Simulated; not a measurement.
# KCo2As2 (I4/mmm): energies of magnetic orders

Aim: at the geometry relaxed with parallel moments, start KCo2As2 (I4/mmm) in several magnetic orders and compare their energies.

Method: DFT PBE, scalar-relativistic, plane waves, PAW.

### 1 The starting structure

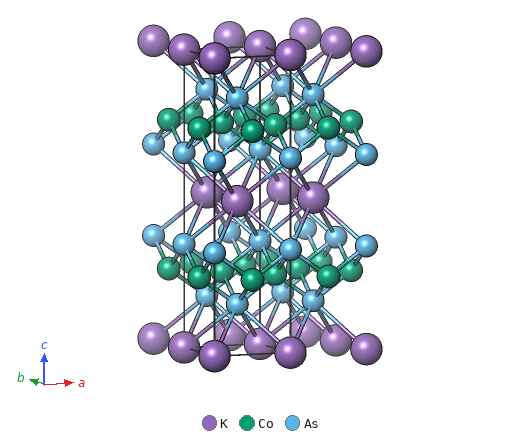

Start, viewed slightly off an axis; potassium purple, cobalt teal, arsenic blue. 2×2×1 cells are drawn. Atoms on the faces are drawn again on the opposite ones. The cell drawn here is the conventional one.

Coordinates:

```
CELL_PARAMETERS angstrom
-1.88371 1.88371 6.90078
1.88371 -1.88371 6.90078
1.88371 1.88371 -6.90078
ATOMIC_POSITIONS crystal
K 0.00000 0.00000 0.00000
Co 0.75000 0.25000 0.50000
Co 0.25000 0.75000 0.50000
As 0.34637 0.34637 0.00000
As 0.65363 0.65363 0.00000
```

This cell comes from an earlier session at PBE: 19.589 Å³/atom at 0.01 GPa, on a 6×6×6 mesh.

### 2 Antiferromagnetic, in the cell as typed

Contents of input.yaml:

```yaml
crystal:
  lattice:
    - [-1.8837057985, 1.8837057985, 6.900784848]
    - [1.8837057985, -1.8837057985, 6.900784848]
    - [1.8837057985, 1.8837057985, -6.900784848]
  atoms:
    - { symbol: K, position: [0.0, 0.0, 0.0] }
    - { symbol: Co, position: [0.75, 0.25, 0.5], spin: 1.5 }
    - { symbol: Co, position: [0.25, 0.75, 0.5], spin: -1.5 }
    - { symbol: As, position: [0.3463732252, 0.3463732252, 0.0] }
    - { symbol: As, position: [0.6536267748, 0.6536267748, 0.0] }
basis:
  ecutwfc: 300
  ecutrho_ratio: 4
kpoints:
  mp_grid: { grid: [6, 6, 6] }
hamiltonian:
  xc: pbe
scf:
  occupations: { method: gaussian, width: 0.05 }
  lower_state_search: "off"
output:
  forces: true
  stress: true
  eigenvalues: true
  populations: true
magnetization:
  spin_polarized: true
```

Launch:

```bash
> dft run input.yaml --threads 1 --pin off --max-ram 2560MiB --backend cpu --events-out ev --progress --plain --runs-dir out
```

The program printed, shortened:

```text
Warning: basis.ecutwfc = 300 eV is below the records' recommended 420 eV, and the density's cutoff is lower with it unless basis.ecutrho_ratio is high enough to keep the records' density cutoff: compare with a run at a higher cutoff
Warning: basis.ecutrho_ratio = 4 (ecutrho = 1200 eV) is below the records' recommended 1680 eV
Warning: RAYON_NUM_THREADS=1 ignored (pool sized by the plan → 1); use --threads N
[...]
Pseudopotentials: kind: paw
Pseudopotential: K, paw, valence charge 9, recommended cutoff 420 eV (normal), K.paw
Pseudopotential: Co, paw, valence charge 17, recommended cutoff 420 eV (normal), Co.paw
Pseudopotential: As, paw, valence charge 15, recommended cutoff 420 eV (normal), As.paw
Functional definition: PBE
[...]
Crystal: 5 atoms, lattice volume = 97.946 Å³
Basis set: ecut = 300 eV, 1151 PW (Γ), FFT grids on a1+a3, a2+a3, a3, exchange–correlation on 48×48×90 points (8 copies of the dense FFT grid, shifted against one another)
Bands: 46, of which v1, the nominal top of the filled ones, is band 37 counted from 1 (36 counted from 0)
Symmetry: 8 space group operations
Space group: I-4m2 (ITA 119), of the structure as read, at distance tolerance 4.6e-5 Å
Magnetic group: BNS 139.538 (UNI 1198), of the structure as read, at distance tolerance 4.6e-5 Å
k-points: 30 of 216 (time reversal used)
[...]
Starting moments: Σ|m| = 3 μB on 2 of 5 sites
Starting magnetic order: antiferromagnet; an inversion exchanges its spin sublattices: spin-degenerate at every k-point
[...]
SCF iter   1: F=—  HF=-21505.560304 eV  |F-HF|=—  |Δ(HF+E_count)|=         —  Δρ=9.92e-2 (↑9.92e-2 ↓9.92e-2)  dr2=2.86e1  dr2_m=2.90e0  M=0.000 μB ∫|m|=1.126 μB  β_m=0.30  ethr=3.10e-3  ⟨swp⟩=6.8  Hψ=9978  notcnv=0  defer=14
[...]
SCF iter  22: F=-21503.090011 eV  HF=-21503.090011 eV  |F-HF|=3.11e-8  |Δ(HF+E_count)|=   1.03e-8  Δρ=3.26e-6 (↑3.24e-6 ↓3.26e-6)  dr2=3.76e-8  dr2_m=3.78e-11  M=-0.000 μB ∫|m|=0.000 μB  ethr=1.37e-10  ⟨swp⟩=2.0  Hψ=7485  notcnv=0
WARN: the starting moments were not kept: the SCF closed with an absolute magnetisation of 1.7e-5 μB, where they sum to 3 μB in size (2 sites). That is at most 0.1 of that sum. Measured as dr2_m measures the in/out step, that magnetisation stands 2.1e-10 eV from none, at or under the [...]
SCF converged after 22 iterations
Magnetization: -0.0000 μB (36.5000 up, 36.5000 down)
Absolute magnetization: 0.0000 μB (∫|ρ↑−ρ↓|, with the PAW one-centre terms)
Spin contamination: 0.0000 ħ² per cell (⟨S²⟩ above its minimum at these occupations)
Per-site moments (μB) at R_I (Å): [(-2.991587393219305e-9, 1.404459672092635), (6.15152797301052e-6, 0.9512144720899104), (-6.561216703640017e-6, 0.9512144720899104), (3.019648131939738e-8, 0.9512144720899104), (3.019648147607075e-8, 0.9512144720899104)]
Free energy (F): -21503.090011 eV
[...]
E sigma→0 (E₀):  -21503.089337 eV
Entropy (-TS):   -0.001348 eV (-0.270 meV/atom)
Fermi energy:    10.643486 eV
[...]
--- Forces (eV/Å), atoms counted from 1 ---
  atom   1  K      0.00000000     0.00000000     0.00000000
  atom   2  Co     0.00000000     0.00000000     0.00000000
  atom   3  Co    -0.00000000     0.00000000    -0.00000000
  atom   4  As     0.00000000     0.00000000    -0.00007571
  atom   5  As    -0.00000000     0.00000000     0.00007571
[...]
--- Stress (GPa, compression-positive) ---
       -0.006391       0.000000      -0.000000
        0.000000      -0.006391       0.000000
       -0.000000       0.000000       0.033731
  P = ⅓ Tr σ = 0.0070 GPa (0.070 kbar)
--- Band table (eV; the first three rows and the last of 60) ---
[...]
--- Löwdin populations: 5 sites ---
  site symbol       q [e]    m [muB]
     0      K      8.2690    -0.0000
     1     Co     16.6018     0.0000
     2     Co     16.6019    -0.0000
     3     As     15.5145     0.0000
     4     As     15.5145     0.0000
  spilling = 0.006826 (of n_electrons = 73.000000)
```

Wall time 36 s (1 thread of Intel Xeon Platinum 8259CL at 2.50GHz (Skylake/Cascade Lake), shared host); peak memory 0.44 GiB.

In short: volume 19.589 Å³/atom, pressure 0.01 GPa, no gap, no moment left.

In this order, neighbours among magnetic atoms: 0 of 4 parallel, 4 of 4 parallel (shell by shell, nearest first).

### 3 Ferromagnetic, larger cell

Contents of input.yaml:

```yaml
crystal:
  lattice:
    - [3.767411597, 0.0, 0.0]
    - [0.0, 3.767411597, 0.0]
    - [0.0, 0.0, 13.8015696961]
  atoms:
    - { symbol: K, position: [0.0, 0.0, 0.0] }
    - { symbol: Co, position: [0.0, 0.5, 0.25], spin: 1.5 }
    - { symbol: Co, position: [0.5, 0.0, 0.25], spin: 1.5 }
    - { symbol: As, position: [0.0, 0.0, 0.3463732252] }
    - { symbol: As, position: [0.0, 0.0, 0.6536267748] }
    - { symbol: K, position: [0.5, 0.5, 0.5] }
    - { symbol: Co, position: [0.5, 1.0, 0.75], spin: 1.5 }
    - { symbol: Co, position: [1.0, 0.5, 0.75], spin: 1.5 }
    - { symbol: As, position: [0.5, 0.5, 0.8463732252] }
    - { symbol: As, position: [0.5, 0.5, 1.1536267748] }
basis:
  ecutwfc: 300
  ecutrho_ratio: 4
kpoints:
  mp_grid: { grid: [4, 4, 1] }
hamiltonian:
  xc: pbe
scf:
  occupations: { method: gaussian, width: 0.05 }
  lower_state_search: "off"
output:
  forces: true
  stress: true
  eigenvalues: true
  populations: true
magnetization:
  spin_polarized: true
```

Launch:

```bash
> dft run input.yaml --threads 1 --pin off --max-ram 2560MiB --backend cpu --events-out ev --progress --plain --runs-dir out
```

The program printed, shortened:

```text
Warning: basis.ecutwfc = 300 eV is below the records' recommended 420 eV, and the density's cutoff is lower with it unless basis.ecutrho_ratio is high enough to keep the records' density cutoff: compare with a run at a higher cutoff
Warning: basis.ecutrho_ratio = 4 (ecutrho = 1200 eV) is below the records' recommended 1680 eV
Warning: RAYON_NUM_THREADS=1 ignored (pool sized by the plan → 1); use --threads N
[...]
[... 5 set-up lines as earlier in the session ...]
[...]
Crystal: 10 atoms, lattice volume = 195.891 Å³
Basis set: ecut = 300 eV, 2319 PW (Γ), exchange–correlation on 48×48×160 points (8 copies of the dense FFT grid, shifted against one another)
Bands: 92, of which v1, the nominal top of the filled ones, is band 73 counted from 1 (72 counted from 0)
Symmetry: 32 space group operations
Space group: I4/mmm (ITA 139), of the structure as read, at distance tolerance 5.8e-5 Å
[...]
WARN: the starting moments were not kept: the SCF closed with an absolute magnetisation of 6.6e-6 μB, where they sum to 6 μB in size (4 sites). That is at most 0.1 of that sum. Measured as dr2_m measures the in/out step, that magnetisation stands 3.6e-12 eV from none, at or under the [...]
Free energy (F): -43006.142175 eV
[...]
E sigma→0 (E₀):  -43006.138536 eV
Entropy (-TS):   -0.007278 eV (-0.728 meV/atom)
Fermi energy:    10.564755 eV
[...]
--- Forces (eV/Å), atoms counted from 1 ---
  atom   1  K      0.00000000     0.00000000     0.00000000
  atom   2  Co     0.00000000     0.00000000    -0.00000000
  atom   3  Co     0.00000000    -0.00000000    -0.00000000
  atom   4  As     0.00000000     0.00000000     0.01958120
  atom   5  As     0.00000000     0.00000000    -0.01958120
  atom   6  K      0.00000000     0.00000000     0.00000000
  atom   7  Co     0.00000000     0.00000000     0.00000000
  atom   8  Co     0.00000000    -0.00000000    -0.00000000
[...]
--- Stress (GPa, compression-positive) ---
        0.156832      -0.000000       0.000000
        0.000000       0.156832       0.000000
        0.000000       0.000000       0.114979
  P = ⅓ Tr σ = 0.1429 GPa (1.429 kbar)
--- Band table (eV; the first three rows and the last of 12) ---
[...]
--- Löwdin populations: 10 sites ---
  site symbol       q [e]    m [muB]
     0      K      8.2758    -0.0000
     1     Co     16.6051    -0.0000
     2     Co     16.6051    -0.0000
     3     As     15.5084    -0.0000
     4     As     15.5084    -0.0000
     5      K      8.2758    -0.0000
     6     Co     16.6051    -0.0000
     7     Co     16.6051    -0.0000
     8     As     15.5084    -0.0000
     9     As     15.5084    -0.0000
  spilling = 0.006811 (of n_electrons = 146.000000)
```

It took 18 s on 1 thread of Intel Xeon Platinum 8259CL at 2.50GHz (Skylake/Cascade Lake), shared host; peak memory 0.55 GiB.

Read off: volume 19.589 Å³/atom, pressure 0.14 GPa, a metal on this mesh, no moment left.

### 4 Antiferromagnetic, propagation vector (1, 1, 1)

Changes to input.yaml since step 3:

```diff
@@ -8,3 +8,3 @@
     - { symbol: Co, position: [0.0, 0.5, 0.25], spin: 1.5 }
-    - { symbol: Co, position: [0.5, 0.0, 0.25], spin: 1.5 }
+    - { symbol: Co, position: [0.5, 0.0, 0.25], spin: -1.5 }
     - { symbol: As, position: [0.0, 0.0, 0.3463732252] }
@@ -12,3 +12,3 @@
     - { symbol: K, position: [0.5, 0.5, 0.5] }
-    - { symbol: Co, position: [0.5, 1.0, 0.75], spin: 1.5 }
+    - { symbol: Co, position: [0.5, 1.0, 0.75], spin: -1.5 }
     - { symbol: Co, position: [1.0, 0.5, 0.75], spin: 1.5 }
```

Launch:

```bash
> dft run input.yaml --threads 1 --pin off --max-ram 2560MiB --backend cpu --events-out ev --progress --plain --runs-dir out
```

The program printed, shortened:

```text
Warning: basis.ecutwfc = 300 eV is below the records' recommended 420 eV, and the density's cutoff is lower with it unless basis.ecutrho_ratio is high enough to keep the records' density cutoff: compare with a run at a higher cutoff
Warning: basis.ecutrho_ratio = 4 (ecutrho = 1200 eV) is below the records' recommended 1680 eV
Warning: RAYON_NUM_THREADS=1 ignored (pool sized by the plan → 1); use --threads N
[...]
[... 5 set-up lines as earlier in the session ...]
[...]
Crystal: 10 atoms, lattice volume = 195.891 Å³
Basis set: ecut = 300 eV, 2319 PW (Γ), exchange–correlation on 48×48×160 points (8 copies of the dense FFT grid, shifted against one another)
Bands: 92, of which v1, the nominal top of the filled ones, is band 73 counted from 1 (72 counted from 0)
Symmetry: 16 space group operations
Space group: P42/mmc (ITA 131), of the structure as read, at distance tolerance 5.8e-5 Å
[...]
WARN: the starting moments were not kept: the SCF closed with an absolute magnetisation of 2.5e-5 μB, where they sum to 6 μB in size (4 sites). That is at most 0.1 of that sum. Measured as dr2_m measures the in/out step, that magnetisation stands 1.3e-10 eV from none, at or under the [...]
Free energy (F): -43006.142175 eV
[...]
E sigma→0 (E₀):  -43006.138536 eV
Entropy (-TS):   -0.007278 eV (-0.728 meV/atom)
Fermi energy:    10.564743 eV
[...]
--- Forces (eV/Å), atoms counted from 1 ---
  atom   1  K      0.00000000     0.00000000     0.00000000
  atom   2  Co     0.00000000     0.00000000    -0.00000000
  atom   3  Co     0.00000000     0.00000000     0.00000000
  atom   4  As     0.00000000     0.00000000     0.01958518
  atom   5  As     0.00000000     0.00000000    -0.01958518
  atom   6  K      0.00000000     0.00000000     0.00000000
  atom   7  Co     0.00000000     0.00000000     0.00000000
  atom   8  Co     0.00000000     0.00000000     0.00000000
[...]
--- Stress (GPa, compression-positive) ---
        0.156952       0.000000       0.000000
        0.000000       0.156952       0.000000
        0.000000       0.000000       0.114945
  P = ⅓ Tr σ = 0.1429 GPa (1.429 kbar)
--- Band table (eV; the first three rows and the last of 12) ---
[...]
--- Löwdin populations: 10 sites ---
  site symbol       q [e]    m [muB]
     0      K      8.2758    -0.0000
     1     Co     16.6051    -0.0000
     2     Co     16.6051     0.0000
     3     As     15.5084     0.0000
     4     As     15.5084     0.0000
     5      K      8.2758    -0.0000
     6     Co     16.6051     0.0000
     7     Co     16.6051    -0.0000
     8     As     15.5084     0.0000
     9     As     15.5084     0.0000
  spilling = 0.006811 (of n_electrons = 146.000000)
```

Wall time 10 s (1 thread of Intel Xeon Platinum 8259CL at 2.50GHz (Skylake/Cascade Lake), shared host); peak memory 0.53 GiB.

In short: volume 19.589 Å³/atom, pressure 0.14 GPa, metallic, no moment left.

In this order, neighbours among magnetic atoms: 0 of 4 parallel, 4 of 4 parallel (shell by shell, nearest first).

[end of part 1 of 2]
